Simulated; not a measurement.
## Sensitivity of the G0W0 gap of YVO4 (I4_1/amd)

A base run on YVO4 (I4_1/amd), then changed inputs.

Main program and level: unnamed code; G0W0 on r2SCAN, plane waves, PAW.

### Step 1. The starting structure

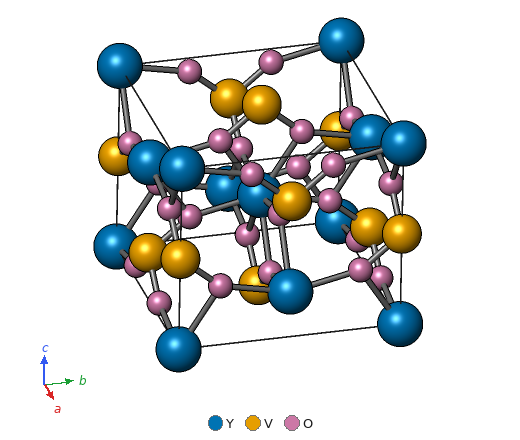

The starting structure, seen slightly off an axis (yttrium blue, vanadium orange, oxygen pink). This picture shows the conventional cell, with its axes. Some periodic images of atoms are drawn too.

The cell and positions come from the Crystallography Open Database and are kept as given unless a step says otherwise. The default PAW set here is soft_2. Its files were made with PBE.

### Step 2. The base run: 2×2×2 mesh, 340 empty bands, screening to 96 eV

G0W0 replaces the xc potential by the self-energy, built once from these orbitals. Only a window of levels is corrected, while the sums run over the empty bands that the input names.

input.yaml

```yaml
crystal:
  lattice:
    - [-3.55915, 3.55915, 3.14465]
    - [3.55915, -3.55915, 3.14465]
    - [3.55915, 3.55915, -3.14465]
  atoms:
    - { symbol: "Y", position: [0.75, 0.25, 0.5] }
    - { symbol: "Y", position: [0.0, 0.0, 0.0] }
    - { symbol: V, position: [0.5, 0.5, 0.0] }
    - { symbol: V, position: [0.25, 0.75, 0.5] }
    - { symbol: O, position: [0.51, 0.3258, 0.1842] }
    - { symbol: O, position: [0.0758, 0.3916, 0.3158] }
    - { symbol: O, position: [0.1416, 0.3258, 0.8158] }
    - { symbol: O, position: [0.0758, 0.76, 0.6842] }
    - { symbol: O, position: [0.24, 0.9242, 0.3158] }
    - { symbol: O, position: [0.6742, 0.49, 0.8158] }
    - { symbol: O, position: [0.6084, 0.9242, 0.6842] }
    - { symbol: O, position: [0.6742, 0.8584, 0.1842] }
kpoints:
  mp_grid: { grid: [2, 2, 2] }
hamiltonian:
  xc: r2scan
scf:
  occupations: { method: fixed }
gw:
  n_empty_bands: 340
  ecut_chi: 96
  qp_bands: [v4, c4]
  qp_kpoints: band_edges
  screening: { model: contour_deformation }
```

Started as:

```sh
> dft run input.yaml --threads 3 --pin off --max-ram 92160MiB --backend cuda --events-out ev --progress --plain --runs-dir out --devices 1 --max-vram 13GiB
```

Numbers of over 12 decimals in the logs are rounded to 6 here.

The program printed:

```text
GPUs: using 1 of 1 available (devices: 1).
Engine: dft, x86_64-unknown-linux-gnu
Pseudopotentials: kind: paw
Pseudopotential: Y, paw, valence charge 11, recommended cutoff 500 eV (meta_gga), Y.paw
Pseudopotential: V, paw, valence charge 13, recommended cutoff 500 eV (meta_gga), V.paw
Pseudopotential: O, paw, valence charge 6, recommended cutoff 500 eV (meta_gga), O.paw
Functional definition: r2SCAN
  parameter k0 = 0.174
  parameter k1 = 0.065
  parameter a1 = 4.9479
  exchange = r2scan_x(k0 = k0, k1 = k1, a1 = a1)
  correlation = r2scan_c
concurrent solve slots: 2 of 3 are kept, ahead of what memory takes: no pass of the eigensolver takes more rounds on 2
device memory: the entry about to start is reckoned to put 2.6 GiB on a device that reports 30.1 GiB free (of which the cap on the GPU budget leaves the run 13.0 GiB)
GPU FFT provider: cuFFT
GPU libraries: cuBLAS 13.8.2, cuFFT 12.4.0, cuSOLVER 12.3.4
Crystal: 12 atoms, lattice volume = 159.340 Å³
Basis set: ecut = 500 eV, 4023 PW (Γ), exchange–correlation on 180×180×180 points (64 copies of the dense FFT grid, shifted against one another)
Bands: 60, of which v1, the nominal top of the filled ones, is band 48 counted from 1 (47 counted from 0)
Symmetry: 16 space group operations
Space group: I41/amd (ITA 141), of the structure as read, at distance tolerance 5.4e-5 Å
k-points: 4 of 8
Non-local potential: Y, projectors of the file, l = 0: 3, l = 1: 2, l = 2: 2, l = 3: 1
Non-local potential: V, projectors of the file, l = 0: 3, l = 1: 2, l = 2: 3, l = 3: 1
Non-local potential: O, projectors of the file, l = 0: 2, l = 1: 2, l = 2: 1
PAW form: soft (Blöchl's): semilocal exchange-correlation on the pseudo side does not see the compensation charge
PAW frozen core: Y, regenerated for the run's functional (the file was generated under x = pbe(κ = 0.804, μ = 0.219515), c = pbe(β = 0.066725))
PAW frozen core: V, regenerated for the run's functional (the file was generated under x = pbe(κ = 0.804, μ = 0.219515), c = pbe(β = 0.066725))
PAW frozen core: O, regenerated for the run's functional (the file was generated under x = pbe(κ = 0.804, μ = 0.219515), c = pbe(β = 0.066725))
PAW one-centre angular grid: Y, 590 points (default); XC on 160 Gauss nodes
PAW one-centre angular grid: V, 590 points (default); XC on 160 Gauss nodes
PAW one-centre angular grid: O, 302 points (default); XC on 160 Gauss nodes
Initial density: superposition of atomic densities (neutral atoms: chi_scale 0, normalization atom), corrected by the library's trained network
Initial wavefunctions: pseudopotential atomic-orbital guess
GPU buffer pool allocated for 91125 grid points (all kernels)
GPU transforms: local potential and band sums: pruned to the plane-wave sphere, on 45×45×45
[...]
NSCF: frozen V_eff on 1 k-points
device memory: the entry about to start is reckoned to put 0.8 GiB on a device that reports 30.0 GiB free (of which the cap on the GPU budget leaves the run 13.0 GiB)
NSCF: frozen V_eff on 1 k-points
SCF converged after 9 iterations
Free energy (F): -18121.005906 eV
Harris-Foulkes:  -18121.005906 eV  (|F-HF|=3.50e-8)
Internal energy: -18121.005906 eV  (E = F + TS)
E sigma→0 (E₀):  -18121.005906 eV
Fermi energy:    5.905530 eV
--- Per-component energies (eV) ---
  E_band       = -943.787513
  E_kinetic    = 2693.365603
  E_local      = -7290.906000  (includes V_loc(G=0)·N_el)
  E_nonlocal   = 373.641575
  E_hartree    = 2816.241722
  E_xc         = -1180.365049
  E_vxc        = -1665.538672  (∫ρ·V_xc dr)
  E_paw        = -9198.306811  (= ΣΔE_a)
  E_vpaw       = -791.998498  (= ΣTr[D̂ρ^β])
  E_aug_tail   = 0.008727  (compensation charges beyond the density's cutoff)
  E_vtau       = 105.148225  (kinetic-family band-sum trace: ∫τ·v_τ [+ j·A + Jᵃ·Aᵃ] dr)
  E_ewald      = -6333.590677
  E_core_change = -1.094996  (= ΣΔE_core)
  E_smearing   = -0.000000  (= −TS)
  E_closure    = -0.000000  (closes the sum)
  Σ components = -18121.005906   (vs F -18121.005906, Δ=0.00e0)
--- Band table (eV) ---
  k-point 0: bands = [... 44 lower, 5.5104, 5.5170, 5.5170, 5.9055, 9.2253, 9.9466, 10.1496, 10.1658, ... 8 higher]
  k-point 1: bands = [... 44 lower, 5.1331, 5.1331, 5.5409, 5.5409, 9.9194, 9.9194, 10.0603, 10.0603, ... 8 higher]
  k-point 2: bands = [... 44 lower, 5.0618, 5.1505, 5.7482, 5.7658, 9.9430, 10.0766, 10.0768, 10.0832, ... 8 higher]
  k-point 3: bands = [... 44 lower, 5.0942, 5.0942, 5.3491, 5.3491, 9.9731, 9.9731, 10.2168, 10.2168, ... 8 higher]
--- G₀W₀: contour deformation, 6 samples at zero and on the imaginary axis and 1 off it, 8 q-points, 340 empty bands' worth ---
  eigenvalues of the whole cell's RPA ε∞ on this k-mesh (on a slab, of 1 + 4πα/V) = 3.5105, 3.5105, 4.2645; static W/v taken at q = 0 is 0.266522
  gw.qp_kpoints: band_edges: 4 of 4 stored k-points solved, in 1 pass; an edge of the gap read off the rows below is read off those points alone
    ik  band        ε_KS         Σx   Σc(E_QP)       V_xc       Z   E_QP_lin       E_QP  E_QP is
     0    45      5.5104   -25.7735     4.5010   -21.0291  0.7504     5.2661     5.2670  root
     0    46      5.5170   -25.4896     4.4678   -20.7690  0.7505     5.2633     5.2643  root
     0    47      5.5170   -25.4896     4.4678   -20.7690  0.7505     5.2633     5.2643  root
     0    48      5.9055   -25.6861     4.4971   -20.9617  0.7486     5.6775     5.6782  root
     0    49      9.2253   -14.6443    -5.7438   -22.0071  0.7610    10.8812    10.8443  root
     0    50      9.9466   -16.3626    -6.2531   -24.4398  0.7438    11.8257    11.7707  root
     0    51     10.1496   -16.4573    -5.9314   -24.2233  0.7442    12.0402    11.9842  root
     0    52     10.1658   -16.6269    -5.6389   -24.0886  0.7407    12.0447    11.9886  root
[...]
3    49      9.9731   -16.3800    -6.0921   -24.3001  0.7453    11.8558    11.8012  root
     3    50      9.9731   -16.3800    -6.0921   -24.3001  0.7453    11.8558    11.8012  root
     3    51     10.2168   -16.8872    -5.7840   -24.5142  0.7370    12.1194    12.0599  root
     3    52     10.2168   -16.8872    -5.7840   -24.5142  0.7370    12.1194    12.0599  root
```

Elapsed: 11 s, on 1 × NVIDIA H100 80GB HBM3 (shared by 6 runs) with 3 threads of AMD EPYC 7R13 (Zen 3), shared host; peak memory 1.5 GiB.

In the SCF lines HF is the Harris–Foulkes energy and dr2 the Hartree energy of the density residual, in eV; the loop may stop once dr2 is under the threshold and the program's other checks hold. Hψ counts applications of the Hamiltonian.

This step gave:

```yaml
bands_summed: 388
rpa_eps_infinity_on_this_mesh_eigenvalues: 3.510, 3.510, 4.265
plane_waves_in_the_screening_matrix: 349
q_points_in_the_mesh: 8
g0w0_gap_on_the_mesh: 5.166 eV
k_of_the_valence_top: 0, 0, 0
k_of_the_conduction_bottom: 0, 0, 0
starting_gap_on_the_mesh: 3.320 eV
z_at_the_valence_top: 0.7486
z_at_the_conduction_bottom: 0.7610
least_direct_g0w0_gap_on_the_computed_points: 5.166 eV
```

The gap on the mesh goes from 3.32 eV to 5.17 eV, a correction of +1.85 eV. Between the two edge states, bare exchange in place of the xc potential would open the gap by 12.09 eV, and correlation takes back 10.24 eV.

### Step 3. Variant: wider window of levels

Edit input.yaml of step 2 so:

```diff
@@ -25,6 +25,6 @@
 gw:
-  n_empty_bands: 340
-  ecut_chi: 96
-  qp_bands: [v4, c4]
-  qp_kpoints: band_edges
+  n_empty_bands: 361
+  ecut_chi: 100
+  qp_bands: [v8, c6]
+  qp_kpoints: [[0, 0, 0]]
   screening: { model: contour_deformation }
```

The program printed:

```text
GPUs: using 1 of 1 available (devices: 1).
[...]
GPU FFT provider: cuFFT
GPU libraries: cuBLAS 13.8.2, cuFFT 12.4.0, cuSOLVER 12.3.4
Crystal: 12 atoms, lattice volume = 159.340 Å³
Basis set: ecut = 500 eV, 4023 PW (Γ), exchange–correlation on 180×180×180 points (64 copies of the dense FFT grid, shifted against one another)
Bands: 60, of which v1, the nominal top of the filled ones, is band 48 counted from 1 (47 counted from 0)
Symmetry: 16 space group operations
[...]
k-points: 4 of 8
[...]
GPU buffer pool allocated for 91125 grid points (all kernels)
[...]
SCF iter   1: F=—  HF=-18120.944620 eV  |F-HF|=—  |Δ(HF+E_count)|=         —  Δρ=2.55e-2  dr2=1.31e0  dr2_τ=7.45e-1  ethr=1.77e-3  ⟨swp⟩=3.8  Hψ=708  notcnv=0  defer=33
[...]
SCF iter   9: F=-18121.005906 eV  HF=-18121.005906 eV  |F-HF|=3.50e-8  |Δ(HF+E_count)|=   2.73e-8  Δρ=4.56e-6  dr2=4.14e-8  dr2_τ=9.10e-10  ethr=1.04e-10  ⟨swp⟩=9.0  Hψ=783  notcnv=0
SCF 1 converged in 9 iterations: F = -18121.005906 eV  dr2 = 4.14e-8
[...]
NSCF: frozen V_eff on 4 k-points
[...]
G₀W₀ screening: q 1/4
[... further progress lines ...]
[...]
SCF converged after 9 iterations
Free energy (F): -18121.005906 eV
[...]
Internal energy: -18121.005906 eV  (E = F + TS)
E sigma→0 (E₀):  -18121.005906 eV
Fermi energy:    5.905530 eV
[...]
--- Band table (eV) ---
  k-point 0: bands = [... 44 lower, 5.5104, 5.5170, 5.5170, 5.9055, 9.2253, 9.9466, 10.1496, 10.1658, ... 8 higher]
  k-point 1: bands = [... 44 lower, 5.1331, 5.1331, 5.5409, 5.5409, 9.9194, 9.9194, 10.0603, 10.0603, ... 8 higher]
  k-point 2: bands = [... 44 lower, 5.0618, 5.1505, 5.7482, 5.7658, 9.9430, 10.0766, 10.0768, 10.0832, ... 8 higher]
  k-point 3: bands = [... 44 lower, 5.0942, 5.0942, 5.3491, 5.3491, 9.9731, 9.9731, 10.2168, 10.2168, ... 8 higher]
[...]
bands read: the sum over 409 bands ends inside a degenerate multiplet in 2 slots, whose members it reads at an even weight; the widest, k=1: bands 409 to 410 (counted from 1) at 1/2 each
[...]
0    41      4.6522   -24.8743     4.6282   -19.8449  0.7431     4.2483     4.2511  root
     0    42      4.6522   -24.8743     4.6282   -19.8449  0.7431     4.2483     4.2511  root
     0    43      5.4557   -25.3087     4.5689   -20.4473  0.7448     5.1619     5.1632  root
     0    44      5.5104   -25.7735     4.4839   -21.0291  0.7501     5.2489     5.2499  root
     0    45      5.5104   -25.7735     4.4839   -21.0291  0.7501     5.2489     5.2499  root
     0    46      5.5170   -25.4896     4.4511   -20.7690  0.7502     5.2465     5.2475  root
     0    47      5.5170   -25.4896     4.4511   -20.7690  0.7502     5.2465     5.2475  root
     0    48      5.9055   -25.6861     4.4811   -20.9617  0.7482     5.6614     5.6623  root
     0    49      9.2253   -14.6443    -5.7707   -22.0071  0.7607    10.8530    10.8174  root
     0    50      9.9466   -16.3626    -6.2705   -24.4398  0.7436    11.8072    11.7534  root
     0    51     10.1496   -16.4573    -5.9492   -24.2233  0.7440    12.0212    11.9664  root
     0    52     10.1658   -16.6269    -5.6676   -24.0886  0.7403    12.0140    11.9598  root
     0    53     10.5153   -15.7433    -5.3002   -22.7206  0.7624    12.2324    12.1924  root
     0    54     11.6206   -17.1737    -5.6735   -24.6687  0.7397    13.5056    13.4421  root
```

Elapsed: 14 s, on 1 × NVIDIA H100 80GB HBM3 (shared by 6 runs) with 3 threads; peak memory 1.5 GiB.

Absolute levels on the run's own zero. QP, by row:

| k index | band | KS (eV) | Sigma_x (eV) | Sigma_c (eV) | Vxc (eV) | Z | QP linearised (eV) | QP (eV) | source | doubts |
| --- | --- | --- | --- | --- | --- | --- | --- | --- | --- | --- |
| 0 | 41 | 4.652 | -24.87 | 4.628 | -19.84 | 0.7431 | 4.248 | 4.251 | root |  |
| 0 | 42 | 4.652 | -24.87 | 4.628 | -19.84 | 0.7431 | 4.248 | 4.251 | root |  |
| 0 | 43 | 5.456 | -25.31 | 4.569 | -20.45 | 0.7448 | 5.162 | 5.163 | root |  |
| 0 | 44 | 5.51 | -25.77 | 4.484 | -21.03 | 0.7501 | 5.249 | 5.25 | root |  |
| 0 | 45 | 5.51 | -25.77 | 4.484 | -21.03 | 0.7501 | 5.249 | 5.25 | root |  |
| 0 | 46 | 5.517 | -25.49 | 4.451 | -20.77 | 0.7502 | 5.247 | 5.247 | root |  |
| 0 | 47 | 5.517 | -25.49 | 4.451 | -20.77 | 0.7502 | 5.247 | 5.247 | root |  |
| 0 | 48 | 5.905 | -25.69 | 4.481 | -20.96 | 0.7482 | 5.661 | 5.662 | root |  |
| 0 | 49 | 9.225 | -14.64 | -5.771 | -22.01 | 0.7607 | 10.85 | 10.82 | root |  |
| 0 | 50 | 9.947 | -16.36 | -6.271 | -24.44 | 0.7436 | 11.81 | 11.75 | root |  |
| 0 | 51 | 10.15 | -16.46 | -5.949 | -24.22 | 0.744 | 12.02 | 11.97 | root |  |
| 0 | 52 | 10.17 | -16.63 | -5.668 | -24.09 | 0.7403 | 12.01 | 11.96 | root |  |
| 0 | 53 | 10.52 | -15.74 | -5.3 | -22.72 | 0.7624 | 12.23 | 12.19 | root |  |
| 0 | 54 | 11.62 | -17.17 | -5.673 | -24.67 | 0.7397 | 13.51 | 13.44 | root |  |

Against the base:

```
              setting        base      variant
          empty bands         340          361
screening cutoff (eV)          96          100
         levels asked    v4 to c4     v8 to c6
         points asked  band edges  [[0, 0, 0]]
```

### Step 4. Outcome

* base: 5.17 eV, 11 s
* wider window of levels: direct gap at the listed points 5.16 eV, 14 s

Wider window of levels: only the listed points were computed; the least direct gap there is 5.16 eV, with empty bands, screening cutoff, levels asked and points asked changed against the base. All runs here use a coarse mesh and modest cutoffs; they test settings and are not final values. The 2×2×2 mesh is coarse for this cell (its supercell is 12 Å along the shortest edge). The RPA ε∞ on it, from the r2SCAN start, is 3.51 and 4.26; such meshes misread the long-range screening, most where the gap is narrow. The runs have no spin polarisation. For a closed low-spin shell that is the natural state; where a d or f shell is open it is a constraint, and the gap is then not the crystal's own. With d states at the gap, one-shot GW leans hard on its start. The many-body steps are scalar-relativistic: spin-orbit coupling is not in them.

[Paths, hosts, dates, memory and timing lines, banners, echoed tables and standing remarks are left out of the program output.]

[Logs are printed without paths, hosts, clocks, repeated set-up lines and the standing remarks that a program may print on its own settings, such as how far it seeks lower states.]

[Runs of the session that timed out or met a known fault of the program may be left out.]

[Cells called generated may have been cut or substituted from an entry of the Crystallography Open Database or the Materials Project.]

[Hosts, paths, dates, database ids (printed as entryN), source tags and the programs' standing remarks are cut or masked in the printed files.]
